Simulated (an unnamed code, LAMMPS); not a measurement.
# A ladder of settings on free surface of ionic liquid Pyr13+ acetate at 300 K (136 atoms)

Aim: see how far forces, energy and gap of free surface of ionic liquid Pyr13+ acetate at 300 K (136 atoms) move when the settings change, and what each change costs.

Main program and level: unnamed code; Kohn-Sham DFT, PBE+D3(BJ), PAW (set soft_2), plane waves.

### Step 1. Set-up

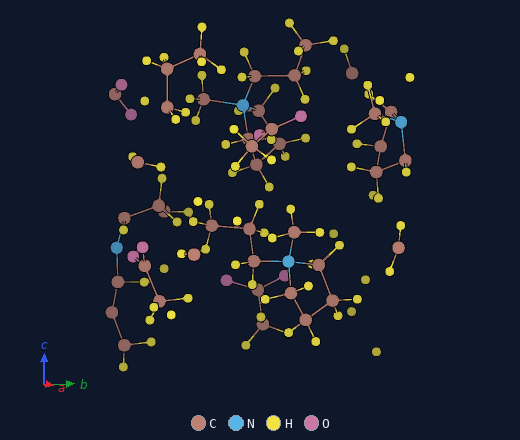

The starting structure, seen from the side, with the c axis up (carbon pink, nitrogen blue, hydrogen yellow, oxygen pink). Bonds to atoms that aren't drawn are left out. Some periodic images of atoms are drawn too.

The cell holds 136 atoms: 40 C, 4 N, 84 H and 8 O. Its edges and angles: a = 10.527 Å, b = 10.527 Å, c = 23.147 Å, α = 90.0°, β = 90.0°, γ = 90.0°. 4 Pyr13+, 4 acetate placed at random, at 1.01 g/cm³, as a film with 12 Å of vacuum; overlaps pushed apart, then 10 ps at 340 K with MMFF94 bonds, angles, torsions, charges and radii (Halgren, J. Comput. Chem. 17, 490 (1996)) in harmonic and 12-6 forms; charges of ions scaled by 0.8. Snapshot after 30 ps at 300 K and fixed volume. Vacuum lies along c.

Before any run, some limits are plain. The network of contacts between molecules at the start is that of the classical potential that made the cell, and needn't be the one that DFT or experiment would give. Only the Γ point is sampled, in a cell whose shortest periodic width is 11 Å.

### Step 2. Making the structure

A classical potential supplies the starting structure, since it reaches far longer times than DFT.

This step: classical MD, MMFF94 bonds, angles, torsions, charges and radii (Halgren, J. Comput. Chem. 17, 490 (1996)) in harmonic and 12-6 forms; charges of ions scaled by 0.8 (LAMMPS 22 Jul 2025 - Update 4).

in.lmp

```
# free surface of ionic liquid Pyr13+ acetate
units real
atom_style full
boundary p p p
bond_style harmonic
angle_style harmonic
dihedral_style opls
improper_style harmonic
special_bonds lj 0 0 0.5 coul 0 0 0.75
read_data data.lmp
neigh_modify delay 0 every 1 check yes one 4000
comm_modify cutoff 12.0
timestep 0.5
thermo_style custom step time temp pe press density
thermo_modify norm yes
# push overlapping molecules apart
pair_style soft 2.6
pair_coeff * * 0.0
variable a equal ramp(1,60)
fix ad all adapt 1 pair soft a * * v_a
velocity all create 340 536888 mom yes dist gaussian
fix lim all nve/limit 0.03
fix lan all langevin 340 340 50 536889 zero yes
thermo 1000
run 3000 post no
unfix ad
pair_style lj/cut/coul/long 9.0
pair_modify mix arithmetic
pair_coeff 1 1 0.0678 3.3680   # C
pair_coeff 2 2 0.0721 3.3270   # N
pair_coeff 3 3 0.0216 2.5400   # H
pair_coeff 4 4 0.0678 3.4070   # C
pair_coeff 5 5 0.0763 3.0960   # O
kspace_style pppm 1.0e-4
# [... 17 lines left out ...]
compute msd all msd com yes
thermo 7500
fix md all nvt temp 300 300 100
run 30000 post no
print "== T300: mean square displacement over the hold $(c_msd[4]:%.2f) A^2"
unfix md
uncompute msd
write_dump all custom T300.dump id type xs ys zs modify sort id
```

Launch:

```console
> lmp -in in.lmp -log none -nocite
```

Numbers of over 12 decimals in the logs are rounded to 6 here.

Output:

```text
LAMMPS (22 Jul 2025 - Update 4)
Reading data file ...
  orthogonal box = (0 0 0) to (10.52695 10.52695 23.14739)
  136 atoms
  orthogonal box = (0 0 0) to (10.52695 10.52695 23.14739)
  132 bonds
  252 angles
  348 dihedrals
  4 impropers
   Step          Time           Temp          PotEng         Press         Density
         0   0              340            0.40077221    -6482.8635      0.48495368
      1000   500            304.33414      1.6572143      8160.2281      0.48495368
      2000   1000           335.35719      1.5425212      7193.7551      0.48495368
      3000   1500           313.46202      1.6789956     -156.67481      0.48495368
WARNING: Bond/angle/dihedral extent > half of periodic box length
PPPM initialization ...
  G vector (1/distance) = 0.26760684
  grid = 5 5 9
  estimated relative force accuracy = 5.54891e-05
WARNING: Bond/angle/dihedral extent > half of periodic box length
   Step          Time           Temp          PotEng         Press         Density
      3000   1500           313.46202     -0.18540193    -16100.925      0.48495368
      3100   1550           313.46202     -1.7482714      1465.6925      0.48495368
[... 9 lines left out ...]
   Step          Time           Temp          PotEng         Press         Density
         0   0              340           -1.974273       1588.6208      0.48495368
      1000   500            291.95893     -1.1731397      1880.895       0.48495368
      2000   1000           360.13638     -1.006943      -1157.8479      0.48495368
   Step          Time           Temp          PotEng         Press         Density
      2000   1000           360.13638     -1.006943      -1157.8479      0.48495368
[... 5 lines left out ...]
WARNING: Bond/angle/dihedral extent > half of periodic box length
WARNING: Bond/angle/dihedral extent > half of periodic box length
   Step          Time           Temp          PotEng         Press         Density
[... 4 lines left out ...]
   Step          Time           Temp          PotEng         Press         Density
[... 2 lines left out ...]
     30000   29000          316.03898     -1.3696609     -4827.3144      0.48495368
     37500   36500          311.0249      -1.392107      -1008.2261      0.48495368
     45000   44000          320.32427     -1.301216       2022.9124      0.48495368
     47000   46000          295.53825     -1.3796978     -744.46681      0.48495368
== T300: mean square displacement over the hold 7.73 A^2
```

The input also reads data.lmp (atoms, bonds and types; not printed here).

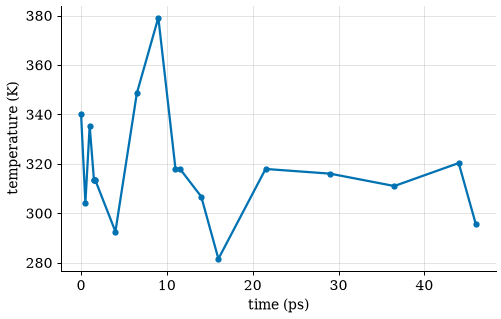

Temperature against time.

### Step 3. Plane-wave single point

The first run fixes the reference, at a cutoff of 420 eV.

input.yaml

```yaml
crystal:
  lattice:
    - [10.52695, 0.0, 0.0]
    - [0.0, 10.52695, 0.0]
    - [0.0, 0.0, 23.14739]
  atoms:
    - { symbol: C, position: [0.49821, 0.64974, 0.69733] }
    - { symbol: C, position: [0.41197, 0.62486, 0.6455] }
    - { symbol: C, position: [0.36549, 0.48408, 0.64396] }
    - { symbol: "N", position: [0.28298, 0.45559, 0.59422] }
    - { symbol: C, position: [0.23775, 0.31576, 0.60384] }
    - { symbol: C, position: [0.35833, 0.46149, 0.539] }
    - { symbol: C, position: [0.26464, 0.50892, 0.49461] }
    - { symbol: C, position: [0.19315, 0.60812, 0.52779] }
    - { symbol: C, position: [0.16863, 0.53489, 0.5831] }
    - { symbol: H, position: [0.51034, 0.75172, 0.70477] }
    - { symbol: H, position: [0.45698, 0.59709, 0.73394] }
    - { symbol: H, position: [0.58967, 0.60662, 0.68894] }
    - { symbol: H, position: [0.45787, 0.6553, 0.60611] }
    - { symbol: H, position: [0.32667, 0.68369, 0.65204] }
    - { symbol: H, position: [0.30947, 0.45484, 0.68357] }
    - { symbol: H, position: [0.44863, 0.4215, 0.6438] }
    - { symbol: H, position: [0.17413, 0.29841, 0.56746] }
    - { symbol: H, position: [0.31926, 0.25058, 0.60604] }
    - { symbol: H, position: [0.19089, 0.31843, 0.64343] }
    - { symbol: H, position: [0.398, 0.3697, 0.53061] }
    - { symbol: H, position: [0.42803, 0.53461, 0.53856] }
    - { symbol: H, position: [0.20666, 0.42946, 0.48038] }
    - { symbol: H, position: [0.3162, 0.54758, 0.45771] }
    - { symbol: H, position: [0.11192, 0.64407, 0.50555] }
    - { symbol: H, position: [0.25017, 0.69507, 0.53807] }
    - { symbol: H, position: [0.08343, 0.47488, 0.58195] }
    - { symbol: H, position: [0.15326, 0.5987, 0.62057] }
    - { symbol: C, position: [0.47246, 0.30386, 0.39617] }
    - { symbol: C, position: [0.53672, 0.43347, 0.39113] }
    - { symbol: C, position: [0.61638, 0.43521, 0.33832] }
    - { symbol: "N", position: [0.70126, 0.54942, 0.33877] }
    - { symbol: C, position: [0.78722, 0.55472, 0.38898] }
    [... 98 atom lines left out ...]
    - { symbol: C, position: [0.60068, 0.03056, 0.33146] }
    - { symbol: O, position: [0.69299, 0.00574, 0.364] }
    - { symbol: O, position: [0.48262, 0.00881, 0.34524] }
    - { symbol: H, position: [0.71871, 0.04309, 0.26388] }
    - { symbol: H, position: [0.6381, 0.18576, 0.2775] }
    - { symbol: H, position: [0.55972, 0.05726, 0.23994] }
kpoints:
  mp_grid: { grid: [1, 1, 1] }
hamiltonian:
  xc: pbe
  dispersion: d3bj
scf:
  occupations: { method: fixed }
output:
  forces: true
  populations: true
  dos:
    method: { smearing: { sigma: 0.08 } }
    de: 0.1
    projected: { site_lists: { C: [C], H: [H], "N": ["N"], O: [O] } }
  eigenvalues: true
  write_density: true
  write_potential: true
  volumetric_format: npy
  elf: true
```

Launch:

```console
> dft run input.yaml --threads 4 --pin off --max-ram 15872MiB --backend cpu --events-out ev --progress --plain --runs-dir out
```

Output:

```text
Engine: dft, x86_64-unknown-linux-gnu
Pseudopotentials: kind: paw
Pseudopotential: C, paw, valence charge 4, recommended cutoff 420 eV (normal), C.paw
Pseudopotential: N, paw, valence charge 5, recommended cutoff 420 eV (normal), N.paw
Pseudopotential: H, paw, valence charge 1, recommended cutoff 420 eV (normal), H.paw
Pseudopotential: O, paw, valence charge 6, recommended cutoff 420 eV (normal), O.paw
[... 5 lines on functional and potentials left out ...]
Crystal: 136 atoms, lattice volume = 2565.117 Å³
Basis set: ecut = 420 eV, 50193 PW (Γ), exchange–correlation on 144×144×320 points (8 copies of the dense FFT grid, shifted against one another)
Bands: 292, of which v1, the nominal top of the filled ones, is band 156 counted from 1 (155 counted from 0)
Symmetry: 1 space group operations
Space group: P1 (ITA 1), of the structure as read, at distance tolerance 1.4e-4 Å
k-points: 1
[... 9 lines on functional and potentials left out ...]
Initial density: superposition of atomic densities (neutral atoms: chi_scale 0, normalization atom), corrected by the library's trained network
Initial wavefunctions: pseudopotential atomic-orbital guess
Functional: x = pbe(κ = 0.804, μ = 0.219515), c = pbe(β = 0.066725)
SCF iter   1: F=—  HF=-17460.139295 eV  |F-HF|=—  |Δ(HF+E_count)|=         —  Δρ=5.26e-3  dr2=1.52e0  ethr=1.77e-3  ⟨swp⟩=5.0  Hψ=1031  notcnv=0  defer=134
preconditioner: auto → Resta (q_TF=auto, 1.920 Å⁻¹)  ε∞=1.8  [insulator: Δε(μ)=3.506 eV  Ē_g=14.272 eV  n_scr=322 (ndim 8)  ℏωp=12.6 eV  f_vac=0.539  ε∞_Penn≈1.8  vacuum switching on, ρ_ref=1.5e-2 e/Å³]
SCF iter   2: F=—  HF=-17459.673400 eV  |F-HF|=—  |Δ(HF+E_count)|=   4.66e-1  Δρ=3.17e-3  dr2=2.30e-1  ethr=4.88e-4  ⟨swp⟩=2.0  Hψ=494  notcnv=0  defer=132
SCF iter   3: F=—  HF=-17459.631109 eV  |F-HF|=—  |Δ(HF+E_count)|=   4.23e-2  Δρ=1.35e-3  dr2=6.55e-2  ethr=7.39e-5  ⟨swp⟩=2.0  Hψ=490  notcnv=0  defer=134
SCF iter   4: F=—  HF=-17459.622400 eV  |F-HF|=—  |Δ(HF+E_count)|=   8.71e-3  Δρ=8.72e-4  dr2=1.86e-2  ethr=2.10e-5  ⟨swp⟩=3.0  Hψ=321  notcnv=0  defer=134
SCF iter   5: F=—  HF=-17459.620009 eV  |F-HF|=—  |Δ(HF+E_count)|=   2.39e-3  Δρ=3.20e-4  dr2=2.22e-3  ethr=5.95e-6  ⟨swp⟩=3.0  Hψ=491  notcnv=0  defer=134
SCF iter   6: F=—  HF=-17459.619764 eV  |F-HF|=—  |Δ(HF+E_count)|=   2.45e-4  Δρ=9.20e-5  dr2=1.26e-4  ethr=7.12e-7  ⟨swp⟩=2.0  Hψ=316  notcnv=0  defer=134
SCF iter   7: F=—  HF=-17459.619848 eV  |F-HF|=—  |Δ(HF+E_count)|=   8.45e-5  Δρ=2.62e-5  dr2=1.16e-5  ethr=4.04e-8  ⟨swp⟩=3.0  Hψ=318  notcnv=0  defer=134
SCF iter   8: F=—  HF=-17459.620638 eV  |F-HF|=—  |Δ(HF+E_count)|=   7.90e-4  Δρ=1.43e-5  dr2=4.58e-6  ethr=3.73e-9  ⟨swp⟩=3.0  Hψ=326  notcnv=0  defer=130
SCF iter   9: F=—  HF=-17459.620638 eV  |F-HF|=—  |Δ(HF+E_count)|=   1.90e-7  Δρ=3.80e-6  dr2=2.52e-7  ethr=1.47e-9  ⟨swp⟩=3.0  Hψ=321  notcnv=0  defer=130
SCF iter  10: F=-17459.620638 eV  HF=-17459.620638 eV  |F-HF|=1.50e-8  |Δ(HF+E_count)|=   1.37e-7  Δρ=1.30e-6  dr2=2.96e-8  ethr=3.21e-11  ⟨swp⟩=29.0  Hψ=3239  notcnv=0
SCF 1 converged in 10 iterations: F = -17459.620638 eV  dr2 = 2.96e-8
  greatest PAW one-centre occupation: 0.872 electrons in one spin orbital (limit 2), on the O atom at site 118 (counted from 0), in its partial waves of l = 0
WARN: The output density's exchange-correlation potential varies sharply where the density is thin. Do not read a vacuum level from v_tot or v_xc, or from such a field of the output density. On a cell that repeats whose density bears no net charge and no dipole along the vacuum's axis use v_es (v_loc + v_h of the components); [...]
SCF converged after 10 iterations
Free energy (F): -17459.620638 eV
Harris-Foulkes:  -17459.620638 eV  (|F-HF|=1.50e-8)
Internal energy: -17459.620638 eV  (E = F + TS)
E sigma→0 (E₀):  -17459.620638 eV
Fermi energy:    -1.561593 eV
--- Per-component energies (eV) ---
  E_band       = -3109.256655
  E_kinetic    = 6762.501814
  E_local      = -97298.769446  (includes V_loc(G=0)·N_el)
  E_nonlocal   = 1796.998258
  E_hartree    = 45373.383224
  E_xc         = -3514.605006
  E_vxc        = -4419.300483  (∫ρ·V_xc dr)
  E_paw        = -5798.290229  (= ΣΔE_a)
  E_vpaw       = -697.365767  (= ΣTr[D̂ρ^β])
  E_aug_tail   = -0.095896  (compensation charges beyond the density's cutoff)
  E_ewald      = 35224.962140
  E_disp       = -5.705497  (pairwise vdW)
  E_smearing   = -0.000000  (= −TS)
  E_closure    = -0.000000  (closes the sum)
  Σ components = -17459.620638   (vs F -17459.620638, Δ=0.00e0)
--- Forces (eV/Å), atoms counted from 1 ---
  atom   1  C     -0.30584146    -0.81365298    -0.32609406
  atom   2  C     -1.23182158    -0.33007952     1.02462193
  atom   3  C      0.30297668     1.29299945     1.36060179
  atom   4  N      0.72406857    -2.12783742    -0.43214488
  atom   5  C      1.09752210     1.01299898    -2.00216923
  atom   6  C     -0.86941194     0.12086410    -0.91991471
  atom   7  C      0.68187998    -0.32045316    -0.69207815
  atom   8  C      0.59801759     0.30292566     0.71624990
  atom   9  C     -1.34358128     1.65481872     1.58563447
  atom  10  H     -0.09525340    -0.08282144     0.27751858
  atom  11  H      0.12162327     0.57656719     0.32090068
  atom  12  H      0.64208385    -0.06674762    -0.04519285
  atom  13  H      0.23185939    -0.16390733    -0.51873863
  atom  14  H     -0.00653459     0.12899187    -0.25409779
[...]
atom 135  H     -0.02808025    -0.64904068    -0.42421475
  atom 136  H     -0.37364858    -0.07469284    -0.31444943
  max |Σ_I F_I| component: 5.33e-5 eV/Å
--- Band table (eV) ---
  k-point 0: bands = ["-23.6548", "-23.5183", "-23.3083", "-22.8691", [... 276 levels ...], "6.9847", "7.0803", "7.1023", "7.1365", "7.1688", "7.2146", "7.2194", "7.2722", "7.3002", "7.3156", "7.3339", "7.4274"]
--- Löwdin populations: 136 sites ---
  site symbol       q [e]
     0      C      4.4590
     1      C      4.2699
     2      C      4.1753
[...]
135      H      0.7875
  spilling = 0.013845 (of n_electrons = 312.000000)
```

Wall time 17 s (4 threads of Intel Xeon Platinum 8488C (Sapphire Rapids), shared host); peak memory 2.6 GiB; 62 s of CPU time.

In the SCF lines HF is the Harris–Foulkes energy and dr2 the Hartree energy of the density residual, in eV; the loop may stop once dr2 is under the threshold and the program's other checks hold. Hψ counts applications of the Hamiltonian.

The program notes that the exchange-correlation potential is rough where the density is thin.

Numbers from this run:

- free energy: -17459.6206 eV
- free energy per atom: -128.3796 eV/atom
- SCF cycles: 10
- r.m.s. force component: 0.8593 eV/Å
- longest force: 5.025 eV/Å
- Fermi energy: -1.562 eV
- gap (highest filled to lowest empty level): 2.772 eV
- potential in mid-vacuum, over the Fermi level: 3.956 eV
- potential 4.5 Å over the upper face: 3.958 eV
- potential 4.5 Å under the lower face: 3.954 eV
- spilling of the projection: 0.01384

The r.m.s. force component of 0.86 eV/Å sets the scale for the differences below.

### Step 4. Functional revPBE+D3(BJ)

This functional strengthens the gradient correction of exchange, which tends to weaken binding against PBE. Besides, the parameters of the dispersion term change with the functional.

This step: Kohn-Sham DFT, revPBE+D3(BJ), PAW (set soft_2), plane waves (unnamed code).

input.yaml, the sections that differ from step 3:

```yaml
hamiltonian:
  xc: revpbe
  dispersion: d3bj
output:
  forces: true
  populations: true
  dos:
    method: { smearing: { sigma: 0.15 } }
    de: 0.1
    projected: { site_lists: { C: [C], H: [H], "N": ["N"], O: [O] } }
  eigenvalues: true
# crystal, kpoints, scf: as in step 3
```

Output:

```text
[...]
Crystal: 136 atoms, lattice volume = 2565.117 Å³
Basis set: ecut = 420 eV, 50193 PW (Γ), exchange–correlation on 144×144×320 points (8 copies of the dense FFT grid, shifted against one another)
Bands: 292, of which v1, the nominal top of the filled ones, is band 156 counted from 1 (155 counted from 0)
Symmetry: 1 space group operations
[...]
k-points: 1
[...]
SCF iter   1: F=—  HF=-17528.028524 eV  |F-HF|=—  |Δ(HF+E_count)|=         —  Δρ=6.19e-3  dr2=1.81e0  ethr=1.77e-3  ⟨swp⟩=4.0  Hψ=1019  notcnv=0  defer=134
[...]
SCF iter   9: F=—  HF=-17527.458898 eV  |F-HF|=—  |Δ(HF+E_count)|=   1.43e-7  Δρ=4.21e-6  dr2=2.93e-7  ethr=1.69e-9  ⟨swp⟩=3.0  Hψ=324  notcnv=0  defer=130
SCF iter  10: F=-17527.458898 eV  HF=-17527.458898 eV  |F-HF|=3.55e-8  |Δ(HF+E_count)|=   2.97e-7  Δρ=1.57e-6  dr2=4.55e-8  ethr=3.21e-11  ⟨swp⟩=23.0  Hψ=2613  notcnv=0
SCF 1 converged in 10 iterations: F = -17527.458898 eV  dr2 = 4.55e-8
[...]
SCF converged after 10 iterations
Free energy (F): -17527.458898 eV
[...]
Internal energy: -17527.458898 eV  (E = F + TS)
E sigma→0 (E₀):  -17527.458898 eV
Fermi energy:    -1.423230 eV
[...]
Σ components = -17527.458898   (vs F -17527.458898, Δ=0.00e0)
--- Forces (eV/Å), atoms counted from 1 ---
  atom   1  C     -0.21208663    -0.79550497    -0.22683976
  atom   2  C     -1.27826160    -0.21436575     0.90046557
  atom   3  C      0.37616051     1.19593829     1.48463651
  atom   4  N      0.72865283    -2.12070872    -0.43203669
[...]
atom 136  H     -0.37801836    -0.08001240    -0.33134852
  max |Σ_I F_I| component: 1.00e-4 eV/Å
--- Band table (eV) ---
[...]
--- Löwdin populations: 136 sites ---
  site symbol       q [e]
     0      C      4.4481
     1      C      4.2636
     2      C      4.1676
[...]
135      H      0.7907
  spilling = 0.014352 (of n_electrons = 312.000000)
```

The job ended after 15 s (4 threads; peak memory 2.6 GiB; 58 s of CPU time).

Forces differ from the reference by 64 meV/Å r.m.s., 7.5 % of their size; the gap by -0.020 eV.

### Step 5. Functional LDA (no dispersion)

LDA has no gradient correction and tends to overbind. Besides, the dispersion term is dropped.

This step: Kohn-Sham DFT, LDA, PAW (set soft_2), plane waves (unnamed code).

Edit input.yaml of step 4 so:

```diff
@@ -10,4 +10,3 @@
 hamiltonian:
-  xc: revpbe
-  dispersion: d3bj
+  xc: lda
 scf:
@@ -18,3 +17,3 @@
   dos:
-    method: { smearing: { sigma: 0.15 } }
+    method: { smearing: { sigma: 0.1 } }
     de: 0.1
```

Output:

```text
[...]
Crystal: 136 atoms, lattice volume = 2565.117 Å³
Basis set: ecut = 420 eV, 50193 PW (Γ)
Bands: 292, of which v1, the nominal top of the filled ones, is band 156 counted from 1 (155 counted from 0)
Symmetry: 1 space group operations
[...]
k-points: 1
[...]
SCF iter   1: F=—  HF=-16970.748439 eV  |F-HF|=—  |Δ(HF+E_count)|=         —  Δρ=6.84e-3  dr2=1.50e0  ethr=1.77e-3  ⟨swp⟩=5.0  Hψ=1025  notcnv=0  defer=134
[...]
SCF iter   9: F=—  HF=-16970.172800 eV  |F-HF|=—  |Δ(HF+E_count)|=   1.30e-7  Δρ=4.54e-6  dr2=4.30e-7  ethr=1.53e-9  ⟨swp⟩=3.0  Hψ=316  notcnv=0  defer=133
SCF iter  10: F=-16970.172800 eV  HF=-16970.172800 eV  |F-HF|=1.77e-8  |Δ(HF+E_count)|=   6.92e-8  Δρ=1.44e-6  dr2=3.82e-8  ethr=3.21e-11  ⟨swp⟩=28.0  Hψ=2542  notcnv=0
SCF 1 converged in 10 iterations: F = -16970.172800 eV  dr2 = 3.82e-8
[...]
SCF converged after 10 iterations
Free energy (F): -16970.172800 eV
[...]
Internal energy: -16970.172800 eV  (E = F + TS)
E sigma→0 (E₀):  -16970.172800 eV
Fermi energy:    -1.856325 eV
[...]
Σ components = -16970.172800   (vs F -16970.172800, Δ=0.00e0)
--- Forces (eV/Å), atoms counted from 1 ---
  atom   1  C     -0.66815949    -0.88017459    -0.72850583
  atom   2  C     -1.10467303    -0.80574269     1.38504506
  atom   3  C     -0.00089506     1.67486538     0.79458339
  atom   4  N      0.71070457    -2.10424922    -0.47606077
[...]
atom 136  H     -0.44941332    -0.09969573    -0.34100891
  max |Σ_I F_I| component: 3.10e-4 eV/Å
--- Band table (eV) ---
[...]
--- Löwdin populations: 136 sites ---
  site symbol       q [e]
     0      C      4.4953
     1      C      4.2925
     2      C      4.2015
[...]
135      H      0.7778
  spilling = 0.012537 (of n_electrons = 312.000000)
```

The job ended after 14 s (4 threads; peak memory 2.4 GiB).

Keys that differ from the reference: hamiltonian.dispersion removed and hamiltonian.xc = "lda".

Forces differ from the reference by 252 meV/Å r.m.s., 29 % of their size; the gap by +0.021 eV.

(Part 1 of 3 ends here.)

[Logs are printed without paths, hosts, clocks, repeated set-up lines and the standing remarks that a program may print on its own settings, such as how far it seeks lower states.]

[Hosts, paths, dates, database ids (printed as entryN), source tags and the programs' standing remarks are cut or masked in the printed files.]

[The MMFF94 radii named for the starting cell were scaled by 0.96; in molecules described by MMFF94, hydrogen bound to N, O or S took a small fixed 12-6 site in their place.]
